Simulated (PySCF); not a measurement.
# 3-hydroxy-1-fluorobenzene: NMR shifts

Aim: predict the NMR shifts of 3-hydroxy-1-fluorobenzene (`Oc1cccc(F)c1`).

Computed with PySCF 2.14.0, with density-fitted response routines of our own, on a single molecule in the gas phase. Atoms count from 0, in the outputs and in this text.

**Measured values to compare with.**

G. Saielli, R. Bini, A. Bagno, Computational 19F NMR. 2. Organic compounds, RSC Adv. 2014, ESI (exp. from Berger-Braun-Kalinowski 1994 and Everett 1995) reports: 19F shift of F6 against CFCl3 (phase not stated) -112.2 ppm.

How close the calculation comes is told below.

## 1. Starting geometry

13 atoms, charge 0, multiplicity 1; geometry from: GFN2-xTB.

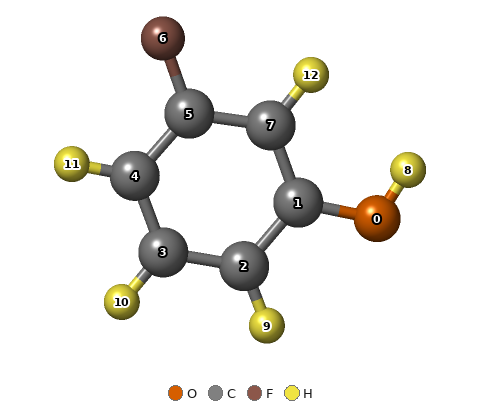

The starting geometry (oxygen orange, carbon grey, fluorine brown, hydrogen yellow), atoms numbered.

## 2. NMR shieldings: PBE0/pcSseg-1

The job: settings as JSON, then the geometry in Å.

```
{"job": {"kind": "nmr", "xc": "PBE0", "basis": "pcSseg-1"}, "charge": 0, "multiplicity": 1}
O      2.477870    -0.315850     0.002532
C      1.130698    -0.165488     0.000442
C      0.338141    -1.311351     0.013651
C     -1.038138    -1.201733     0.012303
C     -1.652460     0.040215    -0.000977
C     -0.849617     1.163832    -0.015076
F     -1.425049     2.384921    -0.030046
C      0.530690     1.088254    -0.014648
H      2.909913     0.546997    -0.008322
H      0.823947    -2.273324     0.025960
H     -1.643574    -2.094634     0.021867
H     -2.724992     0.143438    -0.000512
H      1.118181     1.995210    -0.024901
```

Level: GIAO PBE0/pcSseg-1 NMR shielding, non-relativistic, gas phase.

Standard output:

```text
coarse grid: 11792 points
cycle   1  E = -406.0647957815  dE =  1.541e+00  |g| = 6.995e-01  |ddm| = 3.595e+00
cycle   2  E = -405.9997797108  dE =  6.502e-02  |g| = 9.381e-01  |ddm| = 1.381e+00
cycle   3  E = -406.1522196141  dE = -1.524e-01  |g| = 1.256e-01  |ddm| = 8.732e-01
cycle   4  E = -406.1557474560  dE = -3.528e-03  |g| = 3.958e-02  |ddm| = 1.446e-01
cycle   5  E = -406.1561033711  dE = -3.559e-04  |g| = 1.315e-02  |ddm| = 4.347e-02
cycle   6  E = -406.1561432410  dE = -3.987e-05  |g| = 3.907e-03  |ddm| = 1.478e-02
cycle   7  E = -406.1561469120  dE = -3.671e-06  |g| = 1.295e-03  |ddm| = 4.629e-03
final grid: 116920 points
cycle   8  E = -406.2185717737  dE = -2.952e-05  |g| = 1.013e-02  |ddm| = 3.926e-02
cycle   9  E = -406.2185466399  dE =  2.513e-05  |g| = 1.559e-02  |ddm| = 2.102e-02
cycle  10  E = -406.2185929203  dE = -4.628e-05  |g| = 1.067e-03  |ddm| = 1.311e-02
cycle  11  E = -406.2185931468  dE = -2.265e-07  |g| = 1.877e-04  |ddm| = 1.049e-03
cycle  12  E = -406.2185931525  dE = -5.673e-09  |g| = 9.069e-05  |ddm| = 2.280e-04
cycle  13  E = -406.2185931544  dE = -1.931e-09  |g| = 3.373e-05  |ddm| = 1.239e-04
cycle  14  E = -406.2185931547  dE = -3.033e-10  |g| = 4.905e-06  |ddm| = 3.595e-05
converged SCF energy = -406.2185931547

GIAO shielding tensors (ppm)
atom      isotropic    diamagn.    paramagn.     s11        s22        s33       span
  0 O      206.959     388.323    -181.364    155.134    221.035    244.708     89.574
  1 C       21.978     255.211    -233.233    -65.911     12.415    119.429    185.340
  2 C       71.576     252.476    -180.900    -12.085     56.787    170.027    182.112
  3 C       50.180     254.607    -204.427    -58.292     31.803    177.028    235.320
  4 C       74.780     255.979    -181.199     -6.544     61.034    169.851    176.394
  5 C       13.314     251.841    -238.527    -72.891     30.209     82.624    155.515
  6 F      285.394     477.733    -192.339    205.709    299.858    350.615    144.906
  7 C       81.168     258.593    -177.425     17.369     75.435    150.700    133.332
  8 H       27.335      31.640      -4.305     19.566     26.315     36.124     16.559
  9 H       24.789      30.397      -5.607     21.246     25.407     27.715      6.469
 10 H       24.178      30.272      -6.094     21.085     24.877     26.572      5.487
 11 H       24.875      30.010      -5.134     21.521     25.722     27.384      5.863
 12 H       25.259      31.695      -6.436     21.537     25.594     28.645      7.108
```

It took 15 s on 1 thread, shared host.

The references, computed at this level on geometries of the same kind, shield at (ppm): 1H TMS 31.72, 13C TMS 186.9, 19F CFCl3 170.9, 17O H2O 336.1. Their shielding less the atom's gives the shift. The references are single molecules in the gas phase, so shifts against H2O, NH3, PH3, H3PO4 or CFCl3 are not on the usual liquid scales and can be off by tens of ppm.

```csv
atoms,environment,σ (ppm),δ (ppm),δ scaled to CDCl3,measured
C5,aromatic carbon bearing fluorine,13.3,173.6,167.5,–
C1,aromatic carbon bearing oxygen,22.0,164.9,159.1,–
C3,aromatic CH,50.2,136.7,131.5,–
C2,aromatic CH,71.6,115.3,110.7,–
C4,aromatic CH,74.8,112.1,107.5,–
C7,aromatic CH,81.2,105.8,101.3,–
H10,hydrogen on an aromatic CH,24.18,7.54,7.21,–
H9,hydrogen on an aromatic CH,24.79,6.93,6.64,–
H11,hydrogen on an aromatic CH,24.88,6.84,6.56,–
H12,hydrogen on an aromatic CH,25.26,6.46,6.19,–
H8,hydrogen on a phenol-type oxygen,27.33,4.38,–,–
O0,phenol-type oxygen,207.0,129.1,–,–
F6,aryl fluorine,285.4,-114.4,–,-112.2
```

The scaled column applies a straight-line fit of computed shieldings to shifts measured in CDCl3, and one for carbons that bear F (root-mean-square error 0.16 ppm for H, 1.9 ppm for C).

Measured values: G. Saielli, R. Bini, A. Bagno, Computational 19F NMR. 2. Organic compounds, RSC Adv. 2014, ESI (exp. from Berger-Braun-Kalinowski 1994 and Everett 1995), against CFCl3.

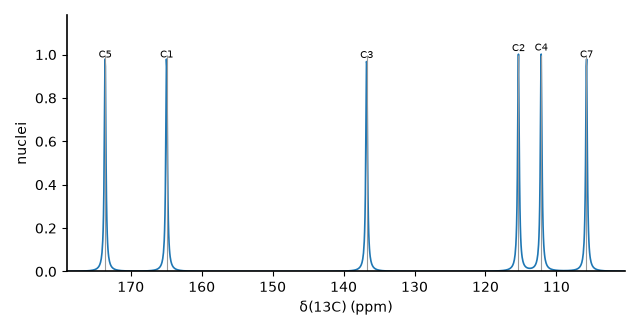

13C lines at the computed shifts, without couplings. Lines are broadened to a width of 0.27 ppm (Lorentzian).

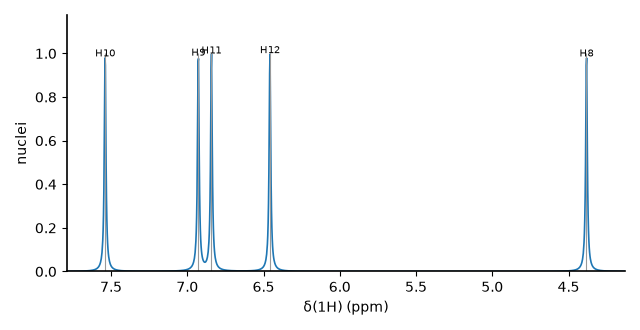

1H lines at the computed shifts, without couplings. Lines are broadened to a width of 0.01 ppm (Lorentzian).

The run also stored atomic charges by several schemes (e):

```
atoms  Mulliken    IAO  Hirshfeld  ESP fit
   O0     -0.38  -0.47      -0.18    -0.58
   C1      0.19   0.23       0.08     0.52
   C2     -0.10  -0.21      -0.08    -0.40
   C3     -0.06  -0.13      -0.04    -0.04
   C4     -0.15  -0.22      -0.08    -0.40
   C5      0.32   0.31       0.09     0.48
   F6     -0.29  -0.27      -0.09    -0.21
   C7     -0.19  -0.26      -0.10    -0.59
```

ESP fit charges:

O0 -0.58; C1 0.52; C2 -0.40; C3 -0.04; C4 -0.40; C5 0.48; F6 -0.21; C7 -0.59; H8 0.43; H9 0.21; H10 0.15; H11 0.20; H12 0.23

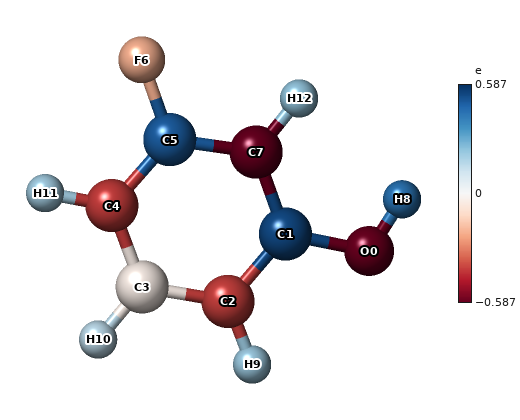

ESP fit charges, as colours on the atoms.

Mayer bond orders: O0–C1 1.06, C1–C2 1.39, C2–C3 1.47, C3–C4 1.40, C4–C5 1.44, C5–F6 0.88, C5–C7 1.43, C7–C1 1.34.

Ring of atoms C1, C2, C3, C4, C5, C7: NICS(0) -10.9, NICS(1) -10.9, NICS(1)zz -26.0 ppm (means of both faces).

## 3. What came out

| quantity | value |
| --- | --- |
| 13C shifts against TMS (PBE0/pcSseg-1) | 173.6, 164.9, 136.7, 115.3, 112.1, 105.8 ppm |
| 1H shifts against TMS (PBE0/pcSseg-1) | 7.54, 6.93, 6.84, 6.46, 4.38 ppm |
| 17O shifts against H2O (PBE0/pcSseg-1) | 129.1 ppm |
| 19F shifts against CFCl3 (PBE0/pcSseg-1) | -114.4 ppm |
| measured, and computed on the same scale | F6 δ -112.2, -114.4 ppm |

At PBE0/pcSseg-1: Shielding is most anisotropic at C3 (span 235 ppm, paramagnetic term -204 ppm). The one measured 19F shift is missed by -2.2 ppm (computed less measured, unscaled). Vibration, temperature and solvent are missing from the calculation, and it holds one conformer, so part of the miss against the measured shifts is not the functional's. NICS(1)zz of -26 ppm above the planar ring from C1 marks a diatropic (aromatic) ring current.
